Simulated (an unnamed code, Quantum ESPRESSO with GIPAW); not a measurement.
# Reading the 11B spectrum of a model substituted crystal

The structure was built from a prototype and need not be the compound's stable phase.

The model is AlB3H12O12, made from AlH3O3: 3 of 4 Al replaced by B at random, relaxed by DFT. Its 11B parameters were calculated by GIPAW (PBE, shifts against BF3·OEt2), field gradients by PAW.

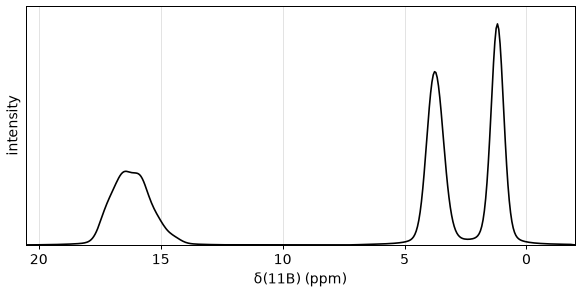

Simulated spectrum: 11B fast MAS, 23.5 T (321.1 MHz), central transition to second order, lines broadened by 0.6 ppm; rigid lattice, with dipolar and J couplings and satellite transitions left out. Well-separated maxima, weaker and overlapping ones left out (ppm: height): 16.5: 0.33, 3.8: 0.78, 1.2: 1.00.

```
line  δ_iso (ppm)  |C_Q| (MHz)   η_Q
   1         17.6         2.31  0.51
   2          4.1         1.27  0.34
   3          1.3         0.56  0.87
```

Q: Sort the B atoms by their surroundings.

In the model: B[3]: line 1; B[4]: lines 2, 3. The classes stand apart in shift or in quadrupolar coupling.

```
atom  surroundings         further  mean bond (Å)  bridge angle (°)  δ_iso (ppm)
  B2          B[3]        next 1 B          1.385               131         17.6
  B3          B[4]  next 1 Al, 1 B          1.496               135          4.1
  B4          B[4]       next 2 Al          1.487               144          1.3
```

Higher coordination shields B: the mean shift drops by 15 ppm for each further neighbour, judged on single atoms in some classes. Planar BO3 has the far larger coupling (P_Q 2.4 against 1.0 MHz), which broadens its line and pulls it towards the narrow BO4 line, the more so the weaker the magnet. This is a single arrangement with periodic repeats, not an average over the disorder. The k mesh (2×2×2, shifted) is coarse and was not converged for this cell. The reference line of 11B has a scatter of 0.19 ppm.

Measured cost of this study's runs, whether or not they are used above (PBE, AlB3H12O12, 28 atoms), on shared hosts:

| program | run | k-mesh | cutoff | hardware | wall time |
| --- | --- | --- | --- | --- | --- |
| unnamed code | SCF and fields at the nuclei | 3×3×3 | 420 eV | 4 threads of Arm Neoverse V2 | 10 s |

Each time is that of one step. Some steps read the files of earlier runs, which need not all be listed here.

[Logs are printed without paths, hosts, clocks, repeated set-up lines and the standing remarks that a program may print on its own settings, such as how far it seeks lower states.]

[Hosts, paths, dates, database ids (printed as entryN), source tags and the programs' standing remarks are cut or masked in the printed files.]

[Where a shifted k mesh is named, it is that of the shielding runs; field gradients and relaxations by the unnamed code can have run on the unshifted mesh.]

[This study's Quantum ESPRESSO runs used a patched development version (8.0dev).]
